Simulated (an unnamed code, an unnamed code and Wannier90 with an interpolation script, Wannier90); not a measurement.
# From a coarse GW mesh to bands everywhere: CaTiO3 (I4/mcm), part 2 of 3

G0W0 gives levels on a mesh alone; what do the bands of CaTiO3 (I4/mcm) look like between the points?

unnamed code; LDA, Wannier functions and G0W0, plane waves, PAW. Known limits of the many-body steps: not at the basis limit.

So far. Step 2 (LDA bands): The gap is indirect, with the least direct gap 0.003 eV higher.

### 4. Wannier functions by Wannier90 (O:2s O:2p Ti:3d) on 8×8×8

Localised functions give a small Hamiltonian that interpolates between mesh points at no cost.

This step: maximally localised Wannier functions from the overlaps of LDA states (plane waves, PAW).

w.win reads:

```
num_iter = 1200
conv_tol = 1.0e-8
conv_window = 5
dis_num_iter = 4000
dis_conv_tol = 1.0e-8
dis_mix_ratio = 0.7
write_hr = true
use_ws_distance = false
num_print_cycles = 50
! dft wannier90 interface
! projections by site (counted from 0) and shell: 4 2S, 5 2S, 6 2S, 7 2S, 8 2S, 9 2S, 4 2P, 5 2P, 6 2P, 7 2P, 8 2P, 9 2P, 2 3D, 3 3D
! states of the run's bands (counted from 1): 1-62
num_bands = 62
num_wann  = 34
dis_win_min = -8.76
dis_win_max = 17.49
dis_froz_min = -8.76
dis_froz_max = 12.04
guiding_centres = true
ws_search_size = 2 2 3

begin unit_cell_cart
Ang
                  -2.7492                   2.7492                   3.8914
                   2.7492                  -2.7492                   3.8914
                   2.7492                   2.7492                  -3.8914
end unit_cell_cart

begin atoms_frac
Ca                      0.75                     0.25                      0.5
Ca                      0.25                     0.75                      0.5
Ti                       0.0                      0.0                      0.0
Ti                       0.5                      0.5                      0.0
O                       0.25                     0.25                      0.0
O                       0.75                     0.75                      0.0
O                     0.7284                   0.2284                   0.9568
O                     0.2284                   0.2716                      0.5
O                     0.2716                   0.7716                   0.0432
O                     0.7716                   0.7284                      0.5
end atoms_frac

mp_grid = 8 8 8

[... the mesh's points ...]
```

Command:

```sh
$ OMP_NUM_THREADS=1 mpirun -n 8 wannier90.x w > wannier90.x.log
```

What it wrote:

```text
TEM
                                    ------

                              Lattice Vectors (Ang)
                    a_1    -2.749200   2.749200   3.891400
                    a_2     2.749200  -2.749200   3.891400
                    a_3     2.749200   2.749200  -3.891400

                   Unit Cell Volume:     117.64637  (Ang^3)

                        Reciprocal-Space Vectors (Ang^-1)
                    b_1     0.000000   1.142730   0.807317
                    b_2     1.142730   0.000000   0.807317
                    b_3     1.142730   1.142730   0.000000

 *----------------------------------------------------------------------------*
 |   Site       Fractional Coordinate          Cartesian Coordinate (Ang)     |
 +----------------------------------------------------------------------------+
 | ca   1   0.75000   0.25000   0.50000   |    0.00000   2.74920   1.94570    |
 | ca   2   0.25000   0.75000   0.50000   |    2.74920   0.00000   1.94570    |
 | ti   1   0.00000   0.00000   0.00000   |    0.00000   0.00000   0.00000    |
 | ti   2   0.50000   0.50000   0.00000   |    0.00000   0.00000   3.89140    |
 | o    1   0.25000   0.25000   0.00000   |    0.00000   0.00000   1.94570    |
 | o    2   0.75000   0.75000   0.00000   |    0.00000   0.00000   5.83710    |
 | o    3   0.72840   0.22840   0.95680   |    1.25583   4.00503   0.00000    |
 | o    4   0.22840   0.27160   0.50000   |    1.49337   1.25583   0.00000    |
 | o    5   0.27160   0.77160   0.04320   |    1.49337  -1.25583   3.89140    |
 | o    6   0.77160   0.72840   0.50000   |    1.25583   1.49337   3.89140    |
 *----------------------------------------------------------------------------*
                                ------------
                                K-POINT GRID
                                ------------

             Grid size =  8 x  8 x  8      Total points =  512

 *---------------------------------- MAIN ------------------------------------*
 |  Number of Wannier Functions               :                34             |
 |  Number of Objective Wannier Functions     :                34             |
 |  Number of input Bloch states              :                62             |
 |  Output verbosity (1=low, 5=high)          :                 1             |
 |  Timing Level (1=low, 5=high)              :                 1             |
 |  Optimisation (0=memory, 3=speed)          :                 3             |
 |  Length Unit                               :               Ang             |
 |  Post-processing setup (write *.nnkp)      :                 F             |
 |  Using Gamma-only branch of algorithms     :                 F             |
 *----------------------------------------------------------------------------*
 *------------------------------- WANNIERISE ---------------------------------*
 |  Total number of iterations                :              1200             |
 |  Number of CG steps before reset           :                 5             |
 |  Trial step length for line search         :             2.000             |
 |  Convergence tolerence                     :         0.100E-07             |
 |  Convergence window                        :                 5             |
 |  Iterations between writing output         :                50             |
 |  Iterations between backing up to disk     :               100             |
 |  Write r^2_nm to file                      :                 F             |
 |  Write xyz WF centres to file              :                 F             |
 |  Write on-site energies <0n|H|0n> to file  :                 F             |
 |  Use guiding centre to control phases      :                 T             |
 |  Use phases for initial projections        :                 F             |
 |  Iterations before starting guiding centres:                 0             |
 |  Iterations between using guiding centres  :                 1             |
 *----------------------------------------------------------------------------*
 *------------------------------- DISENTANGLE --------------------------------*
 |  Using band disentanglement                :                 T             |
 |  Total number of iterations                :              4000             |
 |  Mixing ratio                              :             0.700             |
 |  Convergence tolerence                     :         1.000E-08             |
 |  Convergence window                        :                 3             |
 *----------------------------------------------------------------------------*
 *-------------------------------- PLOTTING ----------------------------------*
 |  Plotting Hamiltonian in WF basis          :                 T             |
 *----------------------------------------------------------------------------*

 *---------------------------------- K-MESH ----------------------------------*
 +----------------------------------------------------------------------------+
 |                    Distance to Nearest-Neighbour Shells                    |
 |                    ------------------------------------                    |
 |          Shell             Distance (Ang^-1)          Multiplicity         |
 |          -----             -----------------          ------------         |
[...]
Number of target bands to extract:   34

                   Unitarised projection of Wannier functions
                   ------------------------------------------
   A_mn = <psi_m|g_n> --> S = A.A^+ --> U = S^-1/2.A
   In dis_project... done
   Using an inner window (linner = T)
   In dis_proj_froz... done

                   Extraction of optimally-connected subspace
                   ------------------------------------------
 +---------------------------------------------------------------------+<-- DIS
 |  Iter     Omega_I(i-1)      Omega_I(i)      Delta (frac.)           |<-- DIS
 +---------------------------------------------------------------------+<-- DIS
       1      24.75420085      23.62494205       4.780E-02              <-- DIS
       2      23.61992021      23.27926422       1.463E-02              <-- DIS
       3      23.31540654      23.09227242       9.663E-03              <-- DIS
      50      22.35009663      22.34985857       1.065E-05              <-- DIS
     100      22.34655602      22.34655634      -1.444E-08              <-- DIS

             <<<      Delta < 1.000E-08  over  3 iterations     >>>
             <<< Disentanglement convergence criteria satisfied >>>

        Final Omega_I    22.34654472 (Ang^2)

 +----------------------------------------------------------------------------+

 Writing checkpoint file w.chk... done

 *------------------------------- WANNIERISE ---------------------------------*
 +--------------------------------------------------------------------+<-- CONV
 | Iter  Delta Spread     RMS Gradient      Spread (Ang^2)            |<-- CONV
 +--------------------------------------------------------------------+<-- CONV

 ------------------------------------------------------------------------------
 Initial State
  WF centre and spread    1  (  0.000000,  0.000000,  1.945700 )     0.70896582
  WF centre and spread    2  (  0.000000,  0.000000,  5.837100 )     0.70896582
  WF centre and spread    3  (  1.249962,  3.999162, -0.000000 )     0.71634329
  WF centre and spread    4  (  1.499238,  1.249962, -0.000000 )     0.71634329
  WF centre and spread    5  (  1.499238, -1.249962,  3.891400 )     0.71634329
  WF centre and spread    6  (  1.249962,  1.499238,  3.891400 )     0.71634329
  WF centre and spread    7  (  0.000000, -0.000000,  1.945700 )     0.75875594
  WF centre and spread    8  (  0.000000,  0.000000,  1.945700 )     1.00305461
  WF centre and spread    9  (  0.000000, -0.000000,  1.945700 )     1.00305461
  WF centre and spread   10  ( -0.000000,  0.000000,  5.837100 )     0.75875594
[...]
WF centre and s
[... cut ...]
     0.61577397
[...]
Sum of centres and spreads ( 21.993600, 21.993600, 81.719400 )    26.59701438

    650    -0.919E-06     0.0012238048       26.5970143778      87.61  <-- CONV
        O_D=      0.0001457 O_OD=      4.2503240 O_TOT=     26.5970144 <-- SPRD
 Delta: O_D= -0.2542750E-07 O_OD= -0.8937918E-06 O_TOT= -0.9192193E-06 <-- DLTA
 ------------------------------------------------------------------------------
 Cycle:    700
[...]
Sum of centres and spreads ( 21.993600, 21.993600, 81.719400 )    26.59698265

    700    -0.144E-06     0.0003686655       26.5969826476      93.68  <-- CONV
        O_D=      0.0001457 O_OD=      4.2502922 O_TOT=     26.5969826 <-- SPRD
 Delta: O_D=  0.8324183E-08 O_OD= -0.1518314E-06 O_TOT= -0.1435072E-06 <-- DLTA
 ------------------------------------------------------------------------------
 Cycle:    750
[...]
Sum of centres and spreads ( 21.993600, 21.993600, 81.719400 )    26.59697358

    750    -0.241E-07     0.0001930908       26.5969735767      99.24  <-- CONV
        O_D=      0.0001457 O_OD=      4.2502831 O_TOT=     26.5969736 <-- SPRD
 Delta: O_D=  0.7291706E-09 O_OD= -0.2487258E-07 O_TOT= -0.2414341E-07 <-- DLTA
 ------------------------------------------------------------------------------
 Cycle:    800
[...]
Sum of centres and spreads ( 21.993600, 21.993600, 81.719400 )    26.59697254

    800     0.144E-06     0.0000628014       26.5969725357     104.55  <-- CONV
        O_D=      0.0001458 O_OD=      4.2502820 O_TOT=     26.5969725 <-- SPRD
 Delta: O_D=  0.5738753E-07 O_OD=  0.8663654E-07 O_TOT=  0.1440241E-06 <-- DLTA
 ------------------------------------------------------------------------------

             <<<     Delta < 1.000E-08  over  5 iterations     >>>
             <<< Wannierisation convergence criteria satisfied >>>

 Final State
[...]
WF centre and spread   30  (  0.000000,  0.000000,  3.891400 )     0.61577492
  WF centre and spread   31  ( -0.000000,  0.000000,  3.891400 )     0.94760976
  WF centre and spread   32  (  0.000000, -0.000000,  3.891400 )     0.94760976
  WF centre and spread   33  (  0.000000,  0.000000,  3.891400 )     0.93340394
  WF centre and spread   34  ( -0.000000,  0.000000,  3.891400 )     0.62848623
  Sum of centres and spreads ( 21.993600, 21.993600, 81.719400 )    26.59697234

         Spreads (Ang^2)       Omega I      =    22.346544725
        ================       Omega D      =     0.000145723
                               Omega OD     =     4.250281888
    Final Spread (Ang^2)       Omega Total  =    26.596972336
 ------------------------------------------------------------------------------

 Writing checkpoint file w.chk... done

 *---------------------------------------------------------------------------*
 |                               PLOTTING                                    |
 *---------------------------------------------------------------------------*

 All done: wannier90 exiting
```

This step gave:

```
gauge-invariant spread     : 22.35 Å²
diagonal spread            : 1.46e-4 Å²
off-diagonal spread        : 4.250 Å²
total spread               : 26.60 Å²
disentanglement steps      : 105
r.m.s. interpolation error : 1.72e-4 eV
r.m.s. error near the gap  : 2.69e-4 eV
```

Near the gap the model misses directly solved bands by 0.3 meV r.m.s. and by 3 meV at most in the window tested. This tests the starting bands, not the corrections carried with them.

Wannier functions, by row:

| function | x (Å) | y (Å) | z (Å) | spread (Å²) | nearest atom | distance (Å) |
| --- | --- | --- | --- | --- | --- | --- |
| 1 | 0 | 0 | 1.946 | 0.656 | O5 | 0 |
| 2 | 0 | 0 | 5.837 | 0.656 | O6 | 0 |
| 3 | 1.503 | 4.252 | 0 | 0.705 | O7 | 0.349 |
| 4 | 1.246 | 1.503 | 0 | 0.705 | O8 | 0.349 |
| 5 | 1.246 | -1.503 | 3.891 | 0.705 | O9 | 0.349 |
| 6 | 1.503 | 1.246 | 3.891 | 0.705 | O10 | 0.349 |
| 7 | 0 | 0 | 1.946 | 0.738 | O5 | 0 |
| 8 | 0 | 0 | 1.946 | 0.968 | O5 | 0 |
| 9 | 0 | 0 | 1.946 | 0.968 | O5 | 0 |
| 10 | 0 | 0 | 5.837 | 0.738 | O6 | 0 |
| 11 | 0 | 0 | 5.837 | 0.968 | O6 | 0 |
| 12 | 0 | 0 | 5.837 | 0.968 | O6 | 0 |
| 13 | 1.245 | 3.994 | 0 | 0.975 | O7 | 0.015 |
| 14 | 0.896 | 4.091 | 0 | 0.634 | O7 | 0.37 |
| 15 | 1.341 | 3.645 | 0 | 0.634 | O7 | 0.37 |
| 16 | 1.504 | 1.245 | 0 | 0.975 | O8 | 0.015 |
| 17 | 1.853 | 1.341 | 0 | 0.634 | O8 | 0.37 |
| 18 | 1.408 | 0.896 | 0 | 0.634 | O8 | 0.37 |
| 19 | 1.504 | -1.245 | 3.891 | 0.975 | O9 | 0.015 |
| 20 | 1.853 | -1.341 | 3.891 | 0.634 | O9 | 0.37 |
| 21 | 1.408 | -0.896 | 3.891 | 0.634 | O9 | 0.37 |
| 22 | 1.245 | 1.504 | 3.891 | 0.975 | O10 | 0.015 |
| 23 | 0.896 | 1.408 | 3.891 | 0.634 | O10 | 0.37 |
| 24 | 1.341 | 1.853 | 3.891 | 0.634 | O10 | 0.37 |
| 25 | 0 | 0 | 0 | 0.616 | Ti3 | 0 |
| 26 | 0 | 0 | 0 | 0.948 | Ti3 | 0 |
| 27 | 0 | 0 | 0 | 0.948 | Ti3 | 0 |
| 28 | 0 | 0 | 0 | 0.933 | Ti3 | 0 |
| 29 | 0 | 0 | 0 | 0.628 | Ti3 | 0 |
| 30 | 0 | 0 | 3.891 | 0.616 | Ti4 | 0 |
| 31 | 0 | 0 | 3.891 | 0.948 | Ti4 | 0 |
| 32 | 0 | 0 | 3.891 | 0.948 | Ti4 | 0 |
| 33 | 0 | 0 | 3.891 | 0.933 | Ti4 | 0 |
| 34 | 0 | 0 | 3.891 | 0.628 | Ti4 | 0 |

Frozen up to 3.46 eV; above it the model need not follow the bands. Electronic bands along the path, in eV, zero at the valence-band top:

| point | band 37 | band 38 | band 39 | band 40 | band 41 | band 42 | band 43 | band 44 |
| --- | --- | --- | --- | --- | --- | --- | --- | --- |
| Γ | -0.41 | -0.13 | 0.00 | 0.00 | 1.86 | 1.86 | 1.86 | 4.14 |
| X | -1.69 | -0.71 | -0.69 | -0.06 | 2.01 | 3.73 | 3.74 | 3.75 |
| P | -1.30 | -1.30 | -0.64 | -0.64 | 2.99 | 2.99 | 3.74 | 3.74 |
| N | -0.86 | -0.86 | -0.59 | -0.59 | 3.29 | 3.29 | 3.36 | 3.36 |
| Γ | -0.41 | -0.13 | 0.00 | 0.00 | 1.86 | 1.86 | 1.86 | 4.14 |
| M | -1.70 | -0.66 | -0.66 | -0.12 | 2.04 | 3.70 | 3.70 | 3.89 |
| S | -1.44 | -1.20 | -0.93 | -0.31 | 2.58 | 3.48 | 3.54 | 3.85 |
| jump to S0 | -1.44 | -1.20 | -0.93 | -0.31 | 2.58 | 3.48 | 3.54 | 3.85 |
| Γ | -0.41 | -0.13 | 0.00 | 0.00 | 1.86 | 1.86 | 1.86 | 4.14 |
| jump to X | -1.69 | -0.71 | -0.69 | -0.06 | 2.01 | 3.73 | 3.74 | 3.75 |
| R | -1.30 | -1.27 | -0.64 | -0.63 | 2.96 | 3.00 | 3.73 | 3.82 |
| jump to G | -1.30 | -1.27 | -0.64 | -0.63 | 2.96 | 3.00 | 3.73 | 3.82 |
| M | -1.70 | -0.66 | -0.66 | -0.12 | 2.04 | 3.70 | 3.70 | 3.89 |

The same for Kohn-Sham, solved directly:

| point | band 37 | band 38 | band 39 | band 40 | band 41 | band 42 | band 43 | band 44 |
| --- | --- | --- | --- | --- | --- | --- | --- | --- |
| Γ | -0.41 | -0.13 | 0.00 | 0.00 | 1.86 | 1.86 | 1.86 | 4.11 |
| X | -1.69 | -0.71 | -0.69 | -0.06 | 2.01 | 3.73 | 3.74 | 3.75 |
| P | -1.30 | -1.30 | -0.64 | -0.64 | 2.99 | 2.99 | 3.74 | 3.74 |
| N | -0.86 | -0.86 | -0.59 | -0.59 | 3.29 | 3.29 | 3.36 | 3.36 |
| Γ | -0.41 | -0.13 | 0.00 | 0.00 | 1.86 | 1.86 | 1.86 | 4.11 |
| M | -1.70 | -0.66 | -0.66 | -0.12 | 2.04 | 3.70 | 3.70 | 3.89 |
| S | -1.44 | -1.20 | -0.93 | -0.31 | 2.58 | 3.48 | 3.54 | 3.83 |
| S0 | -1.44 | -1.20 | -0.93 | -0.31 | 2.58 | 3.48 | 3.54 | 3.83 |
| Γ | -0.41 | -0.13 | 0.00 | 0.00 | 1.86 | 1.86 | 1.86 | 4.11 |
| X | -1.69 | -0.71 | -0.69 | -0.06 | 2.01 | 3.73 | 3.74 | 3.75 |
| R | -1.30 | -1.27 | -0.64 | -0.63 | 2.96 | 3.00 | 3.71 | 3.82 |
| G | -1.30 | -1.27 | -0.64 | -0.63 | 2.96 | 3.00 | 3.71 | 3.82 |
| M | -1.70 | -0.66 | -0.66 | -0.12 | 2.04 | 3.70 | 3.70 | 3.89 |

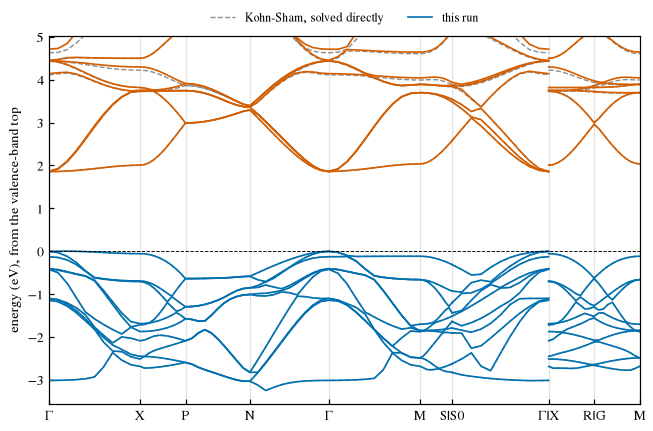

Electronic bands along the path; lines of filled and empty bands in two colours; dashed: Kohn-Sham, solved directly.

(Continued in part 3 of 3.)

[Paths, hosts, dates, memory and timing lines, banners, echoed tables and standing remarks are left out of the program output.]

[Logs are printed without paths, hosts, clocks, repeated set-up lines and the standing remarks that a program may print on its own settings, such as how far it seeks lower states.]

[Runs of the session that timed out or met a known fault of the program may be left out.]

[Hosts, paths, dates, database ids (printed as entryN), source tags and the programs' standing remarks are cut or masked in the printed files.]
